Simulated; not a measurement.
# W (Im-3m): phonon-mediated transition temperature

Wanted: λ, ω_log and Tc of W (Im-3m). The cell shown first is a relaxed one, from steps not shown here.

Method: DFT PBE, scalar-relativistic, plane waves, PAW, in the first sound run; inputs show where later runs differ.

### 1. The cell after earlier relaxation steps

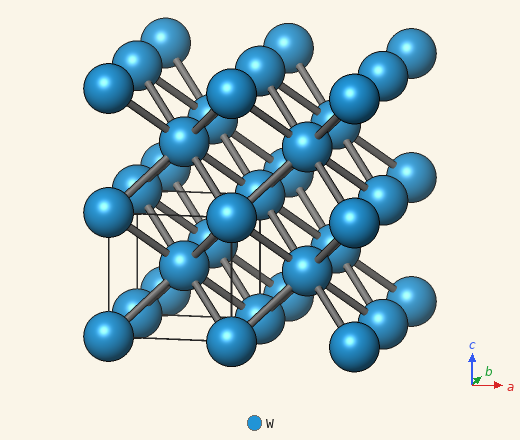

The cell as given, slightly off an axis (tungsten blue). 2×2×2 cells are drawn. This picture shows the conventional cell, with its axes. Some periodic images of atoms are drawn too.

### 2. Coupling and resistivity: finite displacements

The run that gives the couplings also evaluates McMillan's and Allen and Dynes's formulas and, where asked, the Eliashberg equations, over a range of μ*.

input.yaml

```yaml
crystal:
  lattice:
    - [-1.5926037309, 1.5926037309, 1.5926037309]
    - [1.5926037309, -1.5926037309, 1.5926037309]
    - [1.5926037309, 1.5926037309, -1.5926037309]
  atoms:
    - { symbol: W, position: [0.0, 0.0, 0.0] }
kpoints:
  mp_grid: { grid: [9, 9, 9] }
hamiltonian:
  xc: pbe
scf:
  occupations: { method: methfessel_paxton, width: 0.2 }
output:
  eigenvalues: true
phonons:
  method: fd
  supercell: [3, 3, 3]
  temperatures: { t_max: 1000, t_step: 50 }
  qpath:
    path:
      - [[0.0, 0.0, 0.0], [0.5, -0.5, 0.5], [0.0, 0.0, 0.5], [0.0, 0.0, 0.0], [0.25, 0.25, 0.25], [0.5, -0.5, 0.5]]
      - [[0.25, 0.25, 0.25], [0.0, 0.0, 0.5]]
    npoints: 10
  electrical_resistivity:
    mesh: [16, 16, 16]
    temperatures: [20.0, 50.0, 80.0, 100.0, 150.0, 200.0, 273.0, 300.0, 400.0, 500.0, 600.0, 800.0]
  superconductivity: { mesh: [16, 16, 16], eliashberg_equations: false }
```

On the command line:

```
> dft run input.yaml --threads 4 --pin off --max-ram 10240MiB --backend cpu --events-out ev --progress --plain --runs-dir out
```

Numbers of over 12 decimals in the logs are rounded to 6 here.

Output:

```text
Engine: dft, x86_64-unknown-linux-gnu
Pseudopotentials: kind: paw
Pseudopotential: W, paw, valence charge 14, recommended cutoff 420 eV (normal), W.paw
Functional definition: PBE
  parameter kappa = 0.804
  parameter beta = 0.066725
  exchange = pbe_x(kappa = kappa, mu = beta*pi^2/3)
  correlation = pbe_c(beta = beta)
Crystal: 27 atoms, lattice volume = 436.262 Å³
Basis set: ecut = 420 eV, 8583 PW (Γ), exchange–correlation on 120×120×120 points (8 copies of the dense FFT grid, shifted against one another)
Bands: 297, of which v1, the nominal top of the filled ones, is band 189 counted from 1 (188 counted from 0)
Symmetry: 1296 space group operations
k-points: 4 of 27
Non-local potential: W, projectors of the file, l = 0: 3, l = 1: 2, l = 2: 2, l = 3: 1
PAW form: soft (Blöchl's): semilocal exchange-correlation on the pseudo side does not see the compensation charge
PAW one-centre angular grid: W, 590 points (default); XC on 64 Gauss nodes
Initial density: handed on by an earlier stage of this run
Initial wavefunctions: those handed on with the density
Functional: x = pbe(κ = 0.804, μ = 0.219515), c = pbe(β = 0.066725)
SCF iter   1: F=—  HF=-280390.561975 eV  |F-HF|=—  |Δ(HF+E_count)|=         —  Δρ=5.00e-8  dr2=8.58e-12  ethr=1.00e-12  ⟨swp⟩=3.0  Hψ=2769  notcnv=0
preconditioner: auto → Resta (q_TF=auto, 2.664 Å⁻¹)  ε∞=7.7  [insulator: Δε(μ)=0.358 eV  Ē_g=8.722 eV  σ=0.200 eV  W_gap=0.61  n_scr=140 (ndim 8)  ℏωp=22.6 eV  f_vac=0.000  D(μ)=28.51/eV (n_scr^D=320)  ε∞_Penn≈7.7]
SCF iter   2: F=-280390.561975 eV  HF=-280390.561975 eV  |F-HF|=0.00e0  |Δ(HF+E_count)|=  5.82e-11  S|Δr|=    0.00e0  Δρ=2.94e-8  dr2=2.91e-12  ethr=1.00e-12  ⟨swp⟩=3.0  Hψ=2034  notcnv=0
SCF 1 converged in 2 iterations: F = -280390.561975 eV  dr2 = 2.91e-12
  greatest PAW one-centre occupation: 1.000 electrons in one spin orbital (limit 2), on the W atom at site 26 (counted from 0), in its partial waves of l = 0
Symmetry: 8 space group operations
k-points: 6 of 27 (time reversal used)
iter 1 solved again at ethr=1.15e-8 eV; its pass at ethr=3.10e-3 eV (dr2=4.35e-5 eV) is discarded
SCF iter   1: F=—  HF=-280390.560896 eV  |F-HF|=—  |Δ(HF+E_count)|=         —  Δρ=8.87e-5  dr2=4.72e-5  ethr=1.15e-8  ⟨swp⟩=2.8  Hψ=6109  notcnv=0  defer=7
preconditioner: auto → Resta (q_TF=auto, 2.664 Å⁻¹)  ε∞=7.7  [insulator: Δε(μ)=0.357 eV  Ē_g=8.722 eV  σ=0.200 eV  W_gap=0.61  n_scr=140 (ndim 8)  ℏωp=22.6 eV  f_vac=0.000  D(μ)=28.51/eV (n_scr^D=320)  ε∞_Penn≈7.7]
SCF iter   2: F=—  HF=-280390.560838 eV  |F-HF|=—  |Δ(HF+E_count)|=   5.80e-5  S|Δr|=    0.00e0  Δρ=4.85e-5  dr2=1.23e-5  ethr=1.15e-8  ⟨swp⟩=1.5  Hψ=1291  notcnv=0  defer=7
SCF iter   3: F=—  HF=-280390.561926 eV  |F-HF|=—  |Δ(HF+E_count)|=   1.09e-3  S|Δr|=    0.00e0  Δρ=6.00e-6  dr2=2.97e-7  ethr=3.25e-9  ⟨swp⟩=2.0  Hψ=1685  notcnv=0  defer=7
SCF iter   4: F=—  HF=-280390.561926 eV  |F-HF|=—  |Δ(HF+E_count)|=   5.19e-8  S|Δr|=    0.00e0  Δρ=1.21e-6  dr2=3.02e-9  ethr=7.86e-11  ⟨swp⟩=2.0  Hψ=1704  notcnv=0  defer=7
SCF iter   5: F=—  HF=-280390.561926 eV  |F-HF|=—  |Δ(HF+E_count)|=    0.00e0  S|Δr|=    0.00e0  Δρ=1.55e-7  dr2=6.96e-11  ethr=1.00e-12  ⟨swp⟩=2.0  Hψ=1789  notcnv=0  defer=7
SCF iter   6: F=-280390.561926 eV  HF=-280390.561926 eV  |F-HF|=0.00e0  |Δ(HF+E_count)|=  5.82e-11  S|Δr|=    0.00e0  Δρ=2.69e-8  dr2=1.92e-12  ethr=1.00e-12  ⟨swp⟩=5.3  Hψ=5748  notcnv=0
SCF 2 converged in 6 iterations: F = -280390.561926 eV  dr2 = 1.92e-12
  greatest PAW one-centre occupation: 1.000 electrons in one spin orbital (limit 2), on the W atom at site 8 (counted from 0), in its partial waves of l = 0
Crystal: 1 atoms, lattice volume = 16.158 Å³
Basis set: ecut = 420 eV, 321 PW (Γ), exchange–correlation on 40×40×40 points (8 copies of the dense FFT grid, shifted against one another)
Bands: 11, of which v1, the nominal top of the filled ones, is band 7 counted from 1 (6 counted from 0)
Symmetry: 48 space group operations
k-points: 35 of 729
Initial density: superposition of atomic densities (neutral atoms: chi_scale 0, normalization atom), corrected by the library's trained network
Initial wavefunctions: pseudopotential atomic-orbital guess
SCF iter   1: F=—  HF=-10384.835842 eV  |F-HF|=—  |Δ(HF+E_count)|=         —  Δρ=1.48e-3  dr2=1.27e-4  ethr=1.77e-3  ⟨swp⟩=5.0  Hψ=2053  notcnv=0
preconditioner: auto → none  [insulator: Δε(μ)=0.356 eV  Ē_g=8.876 eV  σ=0.200 eV  W_gap=0.61  n_scr=0 (ndim 8)  ℏωp=22.6 eV  f_vac=0.000  D(μ)=1.05/eV (n_scr^D=12)  ε∞_Penn≈7.5]
SCF iter   2: F=—  HF=-10384.835599 eV  |F-HF|=—  |Δ(HF+E_count)|=   2.43e-4  S|Δr|=    0.00e0  Δρ=7.40e-4  dr2=2.51e-5  ethr=9.07e-7  ⟨swp⟩=2.3  Hψ=889  notcnv=0
SCF iter   3: F=—  HF=-10384.835630 eV  |F-HF|=—  |Δ(HF+E_count)|=   3.08e-5  S|Δr|=    0.00e0  Δρ=1.05e-4  dr2=9.45e-7  ethr=1.79e-7  ⟨swp⟩=2.0  Hψ=579  notcnv=0
SCF iter   4: F=—  HF=-10384.835629 eV  |F-HF|=—  |Δ(HF+E_count)|=   1.08e-6  S|Δr|=    0.00e0  Δρ=5.90e-5  dr2=4.27e-7  ethr=6.75e-9  ⟨swp⟩=2.0  Hψ=630  notcnv=0
SCF iter   5: F=—  HF=-10384.835629 eV  |F-HF|=—  |Δ(HF+E_count)|=   1.61e-7  S|Δr|=    0.00e0  Δρ=2.00e-5  dr2=4.97e-8  ethr=3.05e-9  ⟨swp⟩=3.0  Hψ=625  notcnv=0
SCF iter   6: F=—  HF=-10384.835629 eV  |F-HF|=—  |Δ(HF+E_count)|=   1.96e-8  S|Δr|=    0.00e0  Δρ=3.44e-6  dr2=1.49e-9  ethr=3.55e-10  ⟨swp⟩=2.1  Hψ=567  notcnv=0
SCF iter   7: F=-10384.835629 eV  HF=-10384.835629 eV  |F-HF|=9.09e-12  |Δ(HF+E_count)|=  5.09e-10  S|Δr|=    0.00e0  Δρ=2.45e-7  dr2=4.92e-12  ethr=1.00e-12  ⟨swp⟩=1.1  Hψ=1121  notcnv=0
SCF 3 converged in 7 iterations: F = -10384.835629 eV  dr2 = 4.92e-12
  greatest PAW one-centre occupation: 1.000 electrons in one spin orbital (limit 2), on the W atom at site 0 (counted from 0), in its partial waves of l = 0
NSCF: frozen V_eff on 35 k-points
NSCF: frozen V_eff on 72 k-points
[...]
SCF converged after 2 iterations
Stability not checked: this state was not tested for a lower state beside it, because cold or Methfessel-Paxton smearing, or corrected tetrahedra, fill the levels in a way that the test cannot read (fill_not_monotonic; see scf.lower_state_search)
Free energy (F): -280390.561975 eV
Harris-Foulkes:  -280390.561975 eV  (|F-HF|=0.00e0)
Internal energy: -280390.408650 eV  (E = F + TS)
E sigma→0 (E₀):  -280390.523644 eV
Entropy (-TS):   -0.153325 eV (-5.679 meV/atom)
Fermi energy:    22.193918 eV
--- Per-component energies (eV) ---
  E_band       = -2375.512390
  E_kinetic    = 12133.560650
  E_local      = -16518.713989  (includes V_loc(G=0)·N_el)
  E_nonlocal   = 7.257477
  E_hartree    = 5907.826057
  E_xc         = -7203.637455
  E_vxc        = -6442.360976  (∫ρ·V_xc dr)
[...]
mean free path at 20 K (of a tensor a third of its trace): 48180 nm by what each carries, 31246 by the Fermi surface alone
  mean free path at 50 K (of a tensor a third of its trace): 566 nm by what each carries, 449 by the Fermi surface alone
  Hall coefficient in a weak field at 50 K (a third of the trace): 9.748e-11 m³/C (as a tensor it moves by 0.5 % between the two finest meshes); by each state's relaxation time: 1.179e-10 m³/C; by a constant relaxation time: (none: it, or that of a finer mesh, parts from a neighbouring mesh's by over half of the finer one's)
  mean free path at 80 K (of a tensor a third of its trace): 129 nm by what each carries, 109 by the Fermi surface alone
  Hall coefficient in a weak field at 80 K (a third of the trace): 1.268e-10 m³/C (as a tensor it moves by 25.2 % between the two finest meshes); by each state's relaxation time: 1.426e-10 m³/C; by a constant relaxation time: (none: it, or that of a finer mesh, parts from a neighbouring mesh's by over half of the finer one's)
  mean free path at 100 K (of a tensor a third of its trace): 77.2 nm by what each carries, 66.9 by the Fermi surface alone
  Hall coefficient in a weak field at 100 K (a third of the trace): 1.337e-10 m³/C (as a tensor it moves by 29.0 % between the two finest meshes); by each state's relaxation time: 1.459e-10 m³/C; by a constant relaxation time: (none: it, or that of a finer mesh, parts from a neighbouring mesh's by over half of the finer one's)
  mean free path at 150 K (of a tensor a third of its trace): 37.9 nm by what each carries, 34.0 by the Fermi surface alone
  Hall coefficient in a weak field at 150 K (a third of the trace): 1.394e-10 m³/C (as a tensor it moves by 31.5 % between the two finest meshes); by each state's relaxation time: 1.471e-10 m³/C; by a constant relaxation time: (none: it, or that of a finer mesh, parts from a neighbouring mesh's by over half of the finer one's)
  mean free path at 200 K (of a tensor a third of its trace): 25.6 nm by what each carries, 23.2 by the Fermi surface alone
  Hall coefficient in a weak field at 200 K (a third of the trace): 1.406e-10 m³/C (as a tensor it moves by 31.4 % between the two finest meshes); by each state's relaxation time: 1.468e-10 m³/C; by a constant relaxation time: (none: it, or that of a finer mesh, parts from a neighbouring mesh's by over half of the finer one's)
  mean free path at 273 K (of a tensor a third of its trace): 17.6 nm by what each carries, 16.1 by the Fermi surface alone
  Hall coefficient in a weak field at 273 K (a third of the trace): 1.412e-10 m³/C (as a tensor it moves by 30.2 % between the two finest meshes); by each state's relaxation time: 1.465e-10 m³/C; by a constant relaxation time: (none: it, or that of a finer mesh, parts from a neighbouring mesh's by over half of the finer one's)
  mean free path at 300 K (of a tensor a third of its trace): 15.9 nm by what each carries, 14.5 by the Fermi surface alone
  Hall coefficient in a weak field at 300 K (a third of the trace): 1.414e-10 m³/C (as a tensor it moves by 29.6 % between the two finest meshes); by each state's relaxation time: 1.465e-10 m³/C; by a constant relaxation time: (none: it, or that of a finer mesh, parts from a neighbouring mesh's by over half of the finer one's)
  mean free path at 400 K (of a tensor a third of its trace): 11.6 nm by what each carries, 10.6 by the Fermi surface alone
  Hall coefficient in a weak field at 400 K (a third of the trace): 1.425e-10 m³/C (as a tensor it moves by 27.1 % between the two finest meshes); by each state's relaxation time: 1.470e-10 m³/C; by a constant relaxation time: (none: it, or that of a finer mesh, parts from a neighbouring mesh's by over half of the finer one's)
  mean free path at 500 K (of a tensor a third of its trace): 9.23 nm by what each carries, 8.41 by the Fermi surface alone
  Hall coefficient in a weak field at 500 K (a third of the trace): 1.443e-10 m³/C (as a tensor it moves by 24.4 % between the two finest meshes); by each state's relaxation time: 1.483e-10 m³/C; by a constant relaxation time: (none: it, or that of a finer mesh, parts from a neighbouring mesh's by over half of the finer one's)
  mean free path at 600 K (of a tensor a third of its trace): 7.69 nm by what each carries, 6.98 by the Fermi surface alone
  Hall coefficient in a weak field at 600 K (a third of the trace): 1.465e-10 m³/C (as a tensor it moves by 21.7 % between the two finest meshes); by each state's relaxation time: 1.501e-10 m³/C; by a constant relaxation time: (none: it, or that of a finer mesh, parts from a neighbouring mesh's by over half of the finer one's)
  mean free path at 800 K (of a tensor a third of its trace): 5.81 nm by what each carries, 5.22 by the Fermi surface alone
  Hall coefficient in a weak field at 800 K (a third of the trace): 1.518e-10 m³/C (as a tensor it moves by 16.9 % between the two finest meshes); by each state's relaxation time: 1.544e-10 m³/C; by a constant relaxation time: 3.405e-11 m³/C
  the resistivity times a path that all electrons share, by the Fermi surface of the deck's mesh alone (a third of the trace): 8.526e-16 Ω·m²
  not converged in the mesh (λ; λ_tr; the resistivity at 20 K by 4.84 %; the resistivity at 50 K by 8.82 %; the resistivity at 80 K by 11.63 %; the resistivity at 100 K by 12.59 %; the resistivity at 150 K by 13.59 %; the resistivity at 200 K by 13.89 %; the resistivity at 273 K by 14.01 %; the resistivity at 300 K by 14.02 %; the resistivity at 400 K by 13.99 %; the resistivity at 500 K by 13.88 %; the resistivity a [...]
  vibrations of 27 cells: unjudged by the run; compare a larger repeat
  the changes of the potential over all sites missed a rigid shift's by 0.00 % (the site terms' by 0.08 %)
  at the force constants' own smearing the fine mesh and the k-points of their solves give squared frequencies that differ by 31.0 % of the larger at the most, at (0.3333, 0.3333, -0.3333)
--- Superconductivity: potentials and phonons of a 3×3×3 supercell ---
  pairing by harmonic phonons, in the closed forms alone; spin fluctuations are left out, and so is spin–orbit coupling
           mesh         λ    ħω_log (meV)  μ* declared at (meV)
       16×16×16    0.2913          18.418               19.526
          8×8×8    0.3324          18.567               19.582
          4×4×4    0.4138          18.791               19.575
  λ by the species' shares of the modes' patterns: W 0.2913
  transition temperature on the deck's mesh (K), isotropic and anisotropic, restricted to the Fermi surface (FSR) and over the full bandwidth (FBW), and the last with the density of states resolved in a narrower window:
        μ*   McMillan   Allen–Dynes      iso. FSR      iso. FBW    aniso. FSR    aniso. FBW  narrow window
      0.08      0.194         0.196             -             -             -             -              -
      0.10      0.077         0.077             -             -             -             -              -
      0.12      0.023         0.023             -             -             -             -              -
      0.13      0.010         0.011             -             -             -             -              -
      0.14      0.004         0.004             -             -             -             -              -
      0.16      0.000         0.000             -             -             -             -              -
      0.20      0.000         0.000             -             -             -             -              -
  not judged without the Eliashberg equations: between neighbouring meshes, the two finest first, λ moves by 14.10 % and 24.51 %
  vibrations of 27 cells: unjudged by the run; compare a larger repeat
  the changes of the potential over all sites missed a rigid shift's by 0.00 % (the site terms' by 0.08 %)
  at the force constants' own smearing the fine mesh and the k-points of their solves give squared frequencies that differ by 31.0 % of the larger at the most, at (0.3333, 0.3333, -0.3333)
```

Run time: 64 s. Hardware: 4 threads of Intel Xeon Platinum 8488C (Sapphire Rapids), shared host; peak memory 2.9 GiB; 4.1 min of CPU time.

Reading the cycles: dr2 is the Hartree energy of the density residual (eV), the measure of convergence; HF is the Harris–Foulkes estimate of the energy, which meets the free energy F at convergence.

Numbers from this step:

```
volume per atom                                                                : 16.16 Å³
metallic on mesh                                                               : yes
gap on the k-mesh                                                              : 0 eV
zero point energy                                                              : 0.02787 eV/cell
share of imaginary modes in the plain interpolation between solved wavevectors : 0
highest frequency, solved or plainly interpolated                              : 204.2 cm⁻¹
Debye temperature (second moment)                                              : 284 K
resistivity at 300 K                                                           : 5.884 μΩ cm
coupling constant λ                                                            : 0.2913
density of states at the Fermi level                                           : 0.2138 states/eV a spin and cell
log mean phonon energy ħω_log                                                  : 18.42 meV
transport coupling constant λ_tr                                               : 0.2881, 0.2881, 0.2881 (xx, yy, zz)
Drude plasma energy                                                            : 7.352, 7.352, 7.352 eV (xx, yy, zz)
resistivity times mean free path                                               : 8.526, 8.526, 8.526 × 10⁻¹⁶ Ω m² (xx, yy, zz)
second-moment phonon energy ħω₂                                                : 19.53 meV
coupling λ by branch                                                           : 0.118, 0.0977, 0.0753 (branches by rank of frequency)
```

An empty cell: under 1 mK by a formula, or no transition down to the floor of the Eliashberg search. Transition temperatures:

| μ* | McMillan Tc (K) | Allen–Dynes Tc (K) |
| --- | --- | --- |
| 0.08 | 0.194 | 0.196 |
| 0.1 | 0.0766 | 0.0773 |
| 0.12 | 0.0225 | 0.0227 |
| 0.13 | 0.0104 | 0.0105 |
| 0.14 | 0.00419 | 0.00422 |
| 0.16 | - | - |
| 0.2 | - | - |

(Part 1 of 2 ends here.)

[Logs are printed without paths, hosts, clocks, repeated set-up lines and the standing remarks that a program may print on its own settings, such as how far it seeks lower states.]

[Hosts, paths, dates, database ids (printed as entryN), source tags and the programs' standing remarks are cut or masked in the printed files.]
